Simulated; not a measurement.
# F_i (8-fold void) (0) in a 54-atom cell of LiF (Fm-3m), part 2 of 3

Wanted: the geometry of F_i (8-fold void) at charge 0 in LiF (Fm-3m), and the states that it brings. We take a cell of 54 host atoms with 1 F put in.

Plane-wave PAW DFT, PBEsol and HSE06; relaxation and single points of a defect supercell.

So far: The starting structure; Geometry, PBEsol.

### 3. Relaxation, HSE06

Level of this step: plane-wave PAW DFT, HSE06; relaxation of all atoms of a supercell; PAW set soft_1.

A change of functional changes the forces, most of all where a carrier localises, so the structure is relaxed again under HSE06.

The sampling is now the zone centre alone.

Input file q0_M1.hrelax/input.yaml:

```yaml
crystal:
  checkpoint: "../q0_M1.relax.run"
  host: checkpoint
basis:
  ecutwfc: 420
  xc_grid: 2
hamiltonian:
  xc: hse06
  pseudopotentials: { kind: paw, paw: { folder: soft_1 } }
kpoints:
  mp_grid: { grid: [1, 1, 1] }
magnetization:
  spin_polarized: true
  initial_magnetization: 1
  spin_locking: { lock_magnetization: hard }
scf:
  occupations: { method: fixed }
  max_iter: 60
output:
  forces: true
  charged_corrections:
    epsilon: 2.09
    static_epsilon: 9.46
    defect_position: [0.083333, 0.75, 0.75]
relax:
  f_tol: 0.03
  max_steps: 40
  escape_saddle: false
checkpoint:
  read: "../q0_M1.relax.run"
  write: "../q0_M1.hrelax.run"
  compress: false
  write_wavefunctions: true
  write_every: 100000
```

The run is started by

```sh
> dft run input.yaml --threads 4 --pin off --max-ram 14131MiB --backend cpu --events-out ev --progress --plain --runs-dir out
```

Numbers of over 12 decimals in the logs are rounded to 6 here.

The program printed:

```text
[...]
Warning: checkpoint.read: hamiltonian.xc differs: saved pbesol, current hse06; the SCF iterates under this deck's functional from the saved state
crystal.checkpoint: the structure is that of <dir>, a `relax` run, at its step 10: its result, under pbesol at a charge of 0 e; 55 atoms read, 0 with a starting moment; this deck's functional is hse06; crystal.structure_sha256 for this input is
exact exchange: scf.exx.singularity resolves to wigner_seitz, which cuts the screened interaction at the faces of the exchange supercell's Wigner-Seitz cell, so that each pair interacts once, at the shortest of its separations (the periodic images that this [...]
[...]
davidson cushion auto → on  (no smearing: the cushion is to keep the highest requested band from converging to the state above it; pin scf.eigensolver.cushion to override)
Crystal: 55 atoms, lattice volume = 434.138 Å³
Basis set: ecut = 420 eV, 8441 PW (Γ), exchange–correlation on 120×120×120 points (8 copies of the dense FFT grid, shifted against one another)
Bands: 194, of which v1, the nominal top of the filled ones, is band 139 counted from 1 (138 counted from 0)
Symmetry: 1 space group operations
[...]
k-points: 1
[...]
Starting moments: Σ|m| = 1 μB on 55 of 55 sites; this step starts from the density that it was given
[...]
iter 1 solved again at ethr=2.21e-4 eV; its pass at ethr=1.00e-1 eV (dr2=6.11e-1 eV) is discarded
[...]
SCF iter   9: F=-28239.490598 eV  HF=-28239.490598 eV  |F-HF|=1.17e-8  |Δ(HF+E_count)|=   2.00e-7  Δρ=1.97e-6 (↑1.74e-6 ↓1.97e-6)  dr2=1.08e-8  dr2_m=6.43e-9  M=1.000 μB ∫|m|=1.102 μB  ethr=4.41e-11  ⟨swp⟩=6.0  Hψ=1224  notcnv=0
SCF 1 converged in 9 iterations: F = -28239.490598 eV  dr2 = 1.08e-8
[...]
Exchange kernel: α = 0.2500, screened, ω = 0.2079 Å⁻¹, Wigner–Seitz truncation, v(0) = 756.1773 eV·Å³, q-mesh 1×1×1, nearest image of the exchange supercell L = 8.50 Å, pair-density grid 36×36×36, without the augmentation charges, whose exchange is taken in [...]
Frozen-core exchange: fock
[...]
SCF iter   8: F=-28237.667354 eV  HF=-28237.667355 eV  |F-HF|=8.46e-7  |Δ(HF+E_count)|=   7.03e-6  Δρ=1.18e-5 (↑1.12e-5 ↓1.18e-5)  dr2=1.09e-6  dr2_m=1.83e-7  M=1.000 μB ∫|m|=1.171 μB  ethr=1.23e-8  ⟨swp⟩=4.5  Hψ=1041  notcnv=0
SCF 2 stopped early in 8 iterations: F = -28237.667354 eV  dr2 = 1.09e-6
  Residual-converged pass: ⟨swp⟩=3.0  Hψ=844  notcnv=0  max |occ|·‖R‖ = 4.8e-6 eV (tolerance 6.7e-6 eV)  dr2=1.12e-6  dr2_m=1.82e-7  dr2_onsite=9.97e-8  max |Δocc| = 0.0e0
hybrid outer 1: dexx = +8.825e-2 eV, tail = 1.32e-4 eV
SCF iter   1: F=—  HF=-28237.668971 eV  |F-HF|=—  |Δ(HF+E_count)|=         —  Δρ=2.48e-5 (↑2.04e-5 ↓2.48e-5)  dr2=2.82e-6  dr2_m=3.01e-7  M=1.000 μB ∫|m|=1.171 μB  β_m=0.30  ethr=2.39e-7  ⟨swp⟩=3.0  Hψ=1004  notcnv=0
[...]
SCF iter   4: F=-28237.668972 eV  HF=-28237.668973 eV  |F-HF|=2.64e-8  |Δ(HF+E_count)|=   3.58e-7  Δρ=3.63e-6 (↑3.63e-6 ↓3.40e-6)  dr2=5.43e-8  dr2_m=7.36e-9  M=1.000 μB ∫|m|=1.171 μB  ethr=3.62e-10  ⟨swp⟩=4.0  Hψ=933  notcnv=0
SCF 3 converged in 4 iterations: F = -28237.668972 eV  dr2 = 5.43e-8
[...]
hybrid outer 2: dexx = +1.928e-6 eV, tail = 1.71e-7 eV, Δε = 1.77e-3 eV (about 6.86e-5 eV left of the loop's levels), ΔF = 1.10e-2 eV/Å (tail 1.28e-3)
WARN: the filled states extend beyond the cell (their overlap across the Brillouin zone is 0.353, against 0 in a metal and nearly 1 for localised states). With one k-point a hybrid's gap, moments and forces can then be wrong. [...]
this state was not tested for a lower state beside it, because the functional holds exact exchange (a hybrid, or Hartree-Fock), whose exchange loop this test does not read (fock_operator); [...]
relax step   1: F+E_penalty+E_count = -28237.66897287 eV  Δ(F+E_penalty+E_count) = +0.000e0 eV  max|allowed force component| = 4.412e-1 eV/Å  Δτ_max = 0.0000 Å  (21 SCF iters, accepted)
[...]
relax step   2: F+E_penalty+E_count = -28237.69392508 eV  Δ(F+E_penalty+E_count) = -2.495e-2 eV  max|allowed force component| = 2.692e-1 eV/Å  Δτ_max = 0.0218 Å  (12 SCF iters, dr2 threshold 1.22e-5 eV, accepted)
relax step   3: F+E_penalty+E_count = -28237.71578569 eV  Δ(F+E_penalty+E_count) = -2.186e-2 eV  max|allowed force component| = 1.620e-1 eV/Å  Δτ_max = 0.0405 Å  (12 SCF iters, dr2 threshold 4.53e-6 eV, accepted)
relax step   4: F+E_penalty+E_count = -28237.72189676 eV  Δ(F+E_penalty+E_count) = -6.111e-3 eV  max|allowed force component| = 1.325e-2 eV/Å  Δτ_max = 0.0612 Å  (13 SCF iters, dr2 threshold 9.50e-6 eV, accepted)
[...]
relax step   5: F+E_penalty+E_count = -28237.72189686 eV  Δ(F+E_penalty+E_count) = -1.022e-7 eV  max|allowed force component| = 1.348e-2 eV/Å  Δτ_max = 0.0000 Å  (4 SCF iters, accepted)
hybrid SCF converged: 2 outer / 4 inner (+0 warm-up), last move |dexx| = 7.89e-10 eV, tail = 7.90e-9 eV
Magnetization: 1.0000 μB (139.0000 up, 138.0000 down)
Absolute magnetization: 1.1563 μB (∫|ρ↑−ρ↓|, with the PAW one-centre terms)
[...]
Per-site moments (μB) at R_I (Å): [(1.27532543828891e-6, 0.803269), (-0.000172555, 0.803209), (1.2740681765352301e-6, 0.803209), [... 52 left out ...]
Free energy (F): -28237.721897 eV
[...]
Internal energy: -28237.721897 eV  (E = F + TS)
E sigma→0 (E₀):  -28237.721897 eV
Fermi energy:    0.678856 (↑ 0.678856, ↓ -0.237239) eV
[...]
--- Forces (eV/Å), atoms counted from 1 ---
  atom   1  Li    -0.00184920    -0.00338713     0.00336849
  atom   2  F      0.00131550     0.00209337     0.00225244
  [... 2 atoms left out ...]
  atom   5  Li     0.00063686    -0.00094356     0.00137244
  [... 6 atoms left out ...]
  atom  12  F      0.00205139    -0.00185690     0.00010188
  atom  13  Li     0.00273579     0.00792239    -0.00004066
  [... 2 atoms left out ...]
  atom  16  F      0.00307495    -0.00052901    -0.00318515
  atom  17  Li    -0.00822215    -0.00289153     0.00006434
  atom  18  F      0.00116803    -0.00278623    -0.00285074
  [... 16 atoms left out ...]
  atom  35  Li    -0.00061733     0.00050611     0.00010002
  [... 13 atoms left out ...]
  atom  49  Li     0.00084171    -0.00066849    -0.00123430
  [... 4 atoms left out ...]
  atom  54  F      0.00784269    -0.00563255    -0.00067736
  atom  55  F     -0.01253006     0.01347705     0.00016585
  max |Σ_I F_I| component: 9.54e-5 eV/Å
--- Band table (eV) ---
[...]
guard bands above this table: 18 of the run's 194 bands. The solve was not asked for them (output.publish_guard_bands: true or output.eigenvalues: true publishes all)
--- Relaxed structure (5 steps of the walk, 5 accepted, 0 SCFs on fresh bases) ---
  F+E_penalty+E_count = -28237.72189686 eV   max|allowed force component| = 1.348e-2 eV/Å
  atoms:
    - { symbol: Li, position: [0.009165, 0.000128, -0.002255] }
    - { symbol: F, position: [0.169955, 0.163273, 0.169732] }
    [... 2 atoms left out ...]
    - { symbol: Li, position: [-0.000418, -0.008610, 0.671512] }
    [... 6 atoms left out ...]
    - { symbol: F, position: [0.189799, 0.479238, 0.832473] }
    - { symbol: Li, position: [0.017724, 0.651328, 0.023442] }
    [... 2 atoms left out ...]
    - { symbol: F, position: [0.174678, 0.829419, 0.493172] }
    - { symbol: Li, position: [0.017731, 0.651326, 0.641488] }
    - { symbol: F, position: [0.174684, 0.829412, 0.836709] }
    [... 16 atoms left out ...]
    - { symbol: Li, position: [0.335659, 0.659716, 0.669304] }
    [... 13 atoms left out ...]
    - { symbol: Li, position: [0.677707, 0.669392, -0.006562] }
    [... 4 atoms left out ...]
    - { symbol: F, position: [0.719391, 0.949823, 0.832376] }
    - { symbol: F, position: [-0.066685, 0.735637, 0.832508] }
```

The job ended after 4.4 min (4 threads of Arm Neoverse V1, shared host; peak memory 1.3 GiB; 17 min of CPU time).

Relaxation path:

| step | energy less that of the first step (eV) | largest force component (eV/Å) |
| --- | --- | --- |
| 1 | 0.0000 | 0.4412 |
| 2 | -0.0250 | 0.2692 |
| 3 | -0.0468 | 0.1620 |
| 4 | -0.0529 | 0.0132 |
| 5 | -0.0529 | 0.0135 |

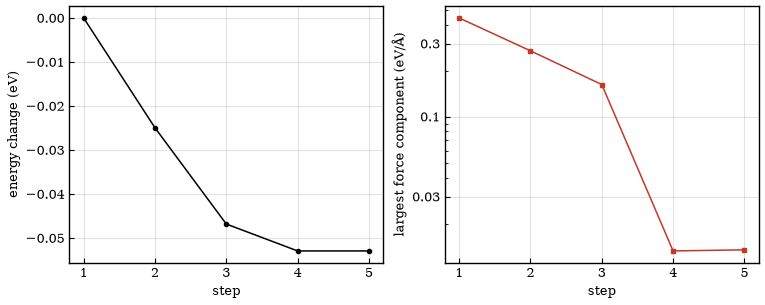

Energy and largest force along the relaxation.

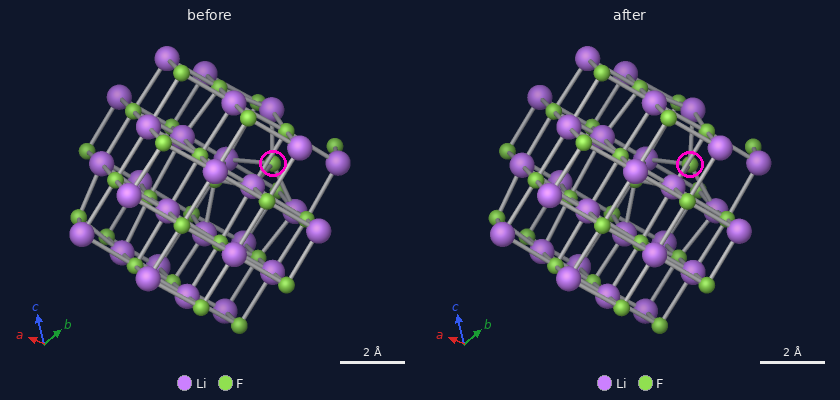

Before and after: the atoms that start within 5 Å of the centre. F54, which moves most, is ringed if it is among them.

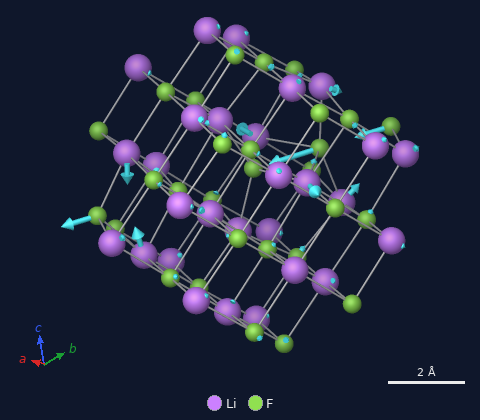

Displacements in the relaxation near the centre, exaggerated; the longest in the cell stands for 0.10 Å.

The atoms that moved most (Å):

| atom | dx | dy | dz | length |
| --- | --- | --- | --- | --- |
| F54 | -0.072 | 0.072 | 0.003 | 0.101 |
| F24 | -0.047 | 0.047 | 0.000 | 0.067 |
| Li49 | -0.006 | 0.003 | -0.062 | 0.063 |
| Li5 | -0.002 | 0.005 | 0.060 | 0.061 |
| Li25 | -0.038 | -0.029 | 0.000 | 0.047 |
| Li29 | 0.028 | 0.038 | 0.001 | 0.047 |
| Li37 | 0.006 | -0.031 | -0.005 | 0.032 |
| Li41 | 0.031 | -0.006 | 0.001 | 0.032 |

The largest force component ends at 0.0135 eV/Å, within the tolerance of 0.03 eV/Å. The energy fell by 0.05 eV.

Neighbours of F55 at the end:

| atom | distance (Å) |
| --- | --- |
| Li17 | 1.774 |
| Li13 | 1.775 |
| F54 | 1.819 |
| Li49 | 2.095 |
| Li5 | 2.096 |
| F12 | 2.180 |
| F48 | 2.565 |
| F44 | 2.565 |
| F16 | 2.565 |
| F18 | 2.565 |

### 4. Single point on the relaxed structure

This run also reports how far each state near the gap is spread, and the spin density at the nuclei.

Input file q0_M1.hyb/input.yaml:

```yaml
crystal:
  checkpoint: "../q0_M1.hrelax.run"
  host: checkpoint
basis:
  ecutwfc: 420
  xc_grid: 2
hamiltonian:
  xc: hse06
  pseudopotentials: { kind: paw, paw: { folder: soft_1 } }
kpoints:
  mp_grid: { grid: [1, 1, 1] }
magnetization:
  spin_polarized: true
  initial_magnetization: 1
  spin_locking: { lock_magnetization: hard }
scf:
  occupations: { method: fermi_dirac, width: 0.01 }
  max_iter: 60
output:
  forces: true
  charged_corrections:
    epsilon: 2.09
    static_epsilon: 9.46
    defect_position: [0.083333, 0.75, 0.75]
  eigenvalues: true
  eigenstates: { localisation: true }
  populations: true
  efg: {}
  write_density: true
  write_potential: true
  volumetric_format: npy
checkpoint:
  read: "../q0_M1.hrelax.run"
  write: "../q0_M1.hyb.run"
  compress: false
  write_wavefunctions: false
  write_every: 100000
```

The program printed:

```text
[...]
Warning: checkpoint.read: where the exact-exchange loop starts from the saved orbitals it accepts no state on its first cycle, because this run fills its levels by another recipe than the state's run did (scf.occupations, or the total moment that [...]
[...]
Crystal: 55 atoms, lattice volume = 434.138 Å³
Basis set: ecut = 420 eV, 8441 PW (Γ), exchange–correlation on 120×120×120 points (8 copies of the dense FFT grid, shifted against one another)
Bands: 194, of which v1, the nominal top of the filled ones, is band 139 counted from 1 (138 counted from 0)
Symmetry: 1 space group operations
[...]
k-points: 1
[...]
Stability of the state it starts from, as read at its close in the collinear treatment: not read, because the functional holds exact exchange (a hybrid, or Hartree-Fock), whose exchange loop this test does not read (fock_operator); its run was given moments
[...]
atom  49  Li V_zz =    +0.038716   η = 0.8334   by run symmetry: allowed
[...]
atom  54  F  V_zz =   +21.844161   η = 0.1038   by run symmetry: allowed
[...]
atom  55  F  V_zz =   +18.163993   η = 0.0645   by run symmetry: allowed
[...]
--- Band table (eV) ---
[...]
--- Löwdin populations: 55 sites ---
  site symbol       q [e]    m [muB]
     0     Li      2.2090    -0.0000
     1      F      7.7437    -0.0001
  [... 2 atoms left out ...]
     4     Li      2.2055    -0.0019
  [... 6 atoms left out ...]
    11      F      7.7016     0.0684
    12     Li      2.2068    -0.0015
  [... 2 atoms left out ...]
    15      F      7.7434     0.0000
    16     Li      2.2068    -0.0015
    17      F      7.7434     0.0000
  [... 16 atoms left out ...]
    34     Li      2.2087    -0.0007
  [... 13 atoms left out ...]
    48     Li      2.2055    -0.0019
  [... 4 atoms left out ...]
    53      F      7.4014     0.4639
    54      F      7.4510     0.4034
  spilling = 0.004727 (of n_electrons = 277.000000)
[key lines of the parts left out:]
Magnetization: 1.0000 μB (139.0000 up, 138.0000 down)
Free energy (F): -28237.721897 eV
Fermi energy:    2.583197 (↑ 5.962464, ↓ 2.125148) eV
```

It took 71 s on 4 threads; peak memory 1.2 GiB; 4.4 min of CPU time.

States next to the filling edge at the first k-point, on the run's own zero (eigenstates.tsv). The participation number counts the atoms that a state is spread over, of 55; bands count from 0.

| spin | band | energy (eV) | occupation | participation | largest share on | share |
| --- | --- | --- | --- | --- | --- | --- |
| down | 132 | -0.543 | 1.00 | 13.5 | F2 | 0.08 |
| down | 133 | -0.516 | 1.00 | 20.1 | F54 | 0.09 |
| down | 134 | -0.445 | 1.00 | 23.6 | F24 | 0.06 |
| down | 135 | -0.398 | 1.00 | 24.2 | F24 | 0.07 |
| down | 136 | -0.360 | 1.00 | 6.7 | F12 | 0.34 |
| down | 137 | -0.237 | 1.00 | 4.7 | F24 | 0.43 |
| down | 138 | 4.487 | 0.00 | 2.9 | F54 | 0.43 |
| down | 139 | 11.253 | 0.00 | 52.9 | Li39 | 0.02 |
| down | 140 | 12.660 | 0.00 | 42.1 | Li39 | 0.04 |
| down | 141 | 12.734 | 0.00 | 40.0 | F4 | 0.05 |
| down | 142 | 12.791 | 0.00 | 41.3 | F52 | 0.05 |
| up | 133 | -0.555 | 1.00 | 13.1 | F34 | 0.11 |
| up | 134 | -0.542 | 1.00 | 13.5 | F6 | 0.08 |
| up | 135 | -0.508 | 1.00 | 24.6 | F28 | 0.06 |
| up | 136 | -0.458 | 1.00 | 24.8 | F2 | 0.06 |
| up | 137 | -0.424 | 1.00 | 26.3 | F24 | 0.06 |
| up | 138 | 0.679 | 1.00 | 4.2 | F24 | 0.28 |
| up | 139 | 11.246 | 0.00 | 52.9 | Li39 | 0.02 |
| up | 140 | 12.658 | 0.00 | 42.2 | Li39 | 0.04 |
| up | 141 | 12.732 | 0.00 | 40.0 | F4 | 0.05 |
| up | 142 | 12.750 | 0.00 | 41.8 | F52 | 0.05 |
| up | 143 | 12.788 | 0.00 | 41.9 | F20 | 0.05 |

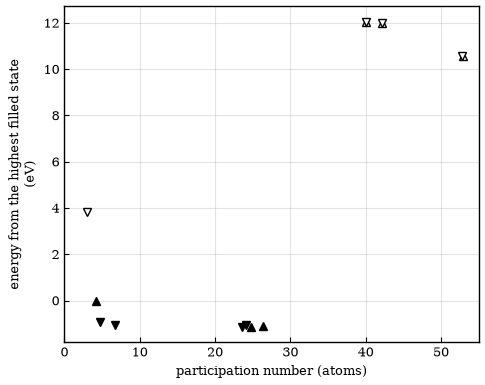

States next to the filling edge at the first k-point: energy against spread. Filled marks are occupied, open marks empty; triangles up and down are the spins.

Under HSE06 at the zone centre alone, the highest filled state is spin up, spread over 4 of 55 atoms, and the lowest empty one, 3.81 eV above it, is spin down, spread over 3 of 55 atoms.

Valence electrons by atom (Löwdin), nearest atoms first, with the excess over far atoms of the same element, which can also hold differences between inequivalent host sites (the log counts sites from 0):

| atom | distance from the centre (Å) | electrons | excess |
| --- | --- | --- | --- |
| F55 | 1.14 | 7.451 | -0.288 |
| Li5 | 1.68 | 2.206 | -0.002 |
| Li35 | 1.75 | 2.209 | 0.001 |
| F16 | 1.78 | 7.743 | 0.005 |
| F18 | 1.79 | 7.743 | 0.005 |
| F12 | 1.88 | 7.702 | -0.037 |
| Li17 | 1.90 | 2.207 | -0.001 |
| Li13 | 1.91 | 2.207 | -0.001 |

The largest moments in the atoms' spheres: F54 0.45, F55 0.39, F24 0.10, F12 0.07, Li5 0.00, Li49 0.00 μB.

Isotropic hyperfine couplings from the contact spin densities (Fermi contact term with core polarisation, no dipolar part), the largest:

| atom | isotope | distance from the centre (Å) | contact spin density (e/Å³) | A (MHz) |
| --- | --- | --- | --- | --- |
| F55 | 19F | 1.14 | 0.800 | 499.0 |
| F54 | 19F | 2.59 | 0.659 | 410.6 |
| F24 | 19F | 4.12 | 0.245 | 152.7 |
| F12 | 19F | 1.88 | 0.128 | 79.9 |
| F40 | 19F | 3.34 | -0.00988 | -6.2 |
| F42 | 19F | 3.34 | -0.00988 | -6.2 |
| F36 | 19F | 4.34 | -0.00987 | -6.2 |
| F32 | 19F | 4.34 | -0.00986 | -6.1 |
| F16 | 19F | 1.78 | -0.00759 | -4.7 |
| F48 | 19F | 3.34 | -0.00759 | -4.7 |

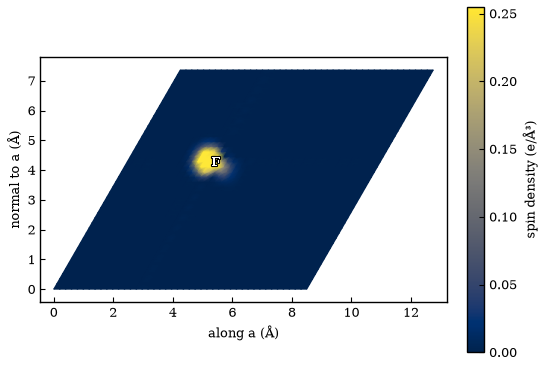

Spin density in the ac plane at fractional y = 0.750, through the centre, with atoms of F within 0.45 Å of it.

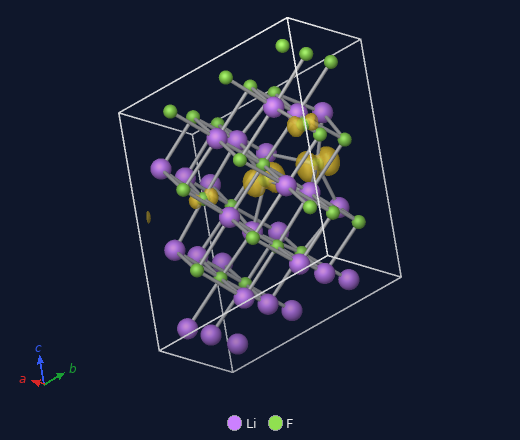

Surface of spin density = 0.13 e/Å³, which holds about 70 % of the integral of its size. Bonds to atoms that aren't drawn are left out.

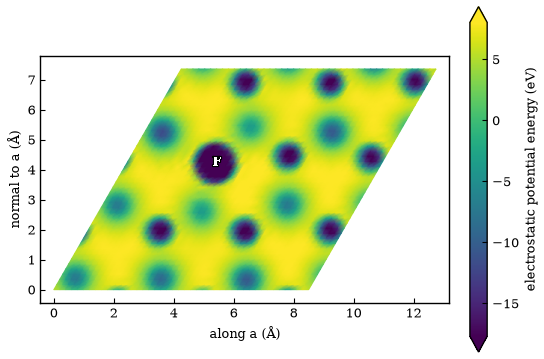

Electrostatic potential energy in the ac plane at fractional y = 0.750, through the centre, with atoms of F within 0.45 Å of it. With pseudopotentials it is smooth inside the atoms' cores, unlike the true potential.

(Part 2 of 3 ends here.)

[Logs are printed without paths, hosts, clocks, repeated set-up lines and the standing remarks that a program may print on its own settings, such as how far it seeks lower states.]

[Hosts, paths, dates, database ids (printed as entryN), source tags and the programs' standing remarks are cut or masked in the printed files.]

[A defect's name tells the site on which it was built; relaxed atoms can leave that site.]

[For some hosts the program warned that the k-mesh of the response run may be too coarse for force constants and the static dielectric constant; such warnings are not shown here.]
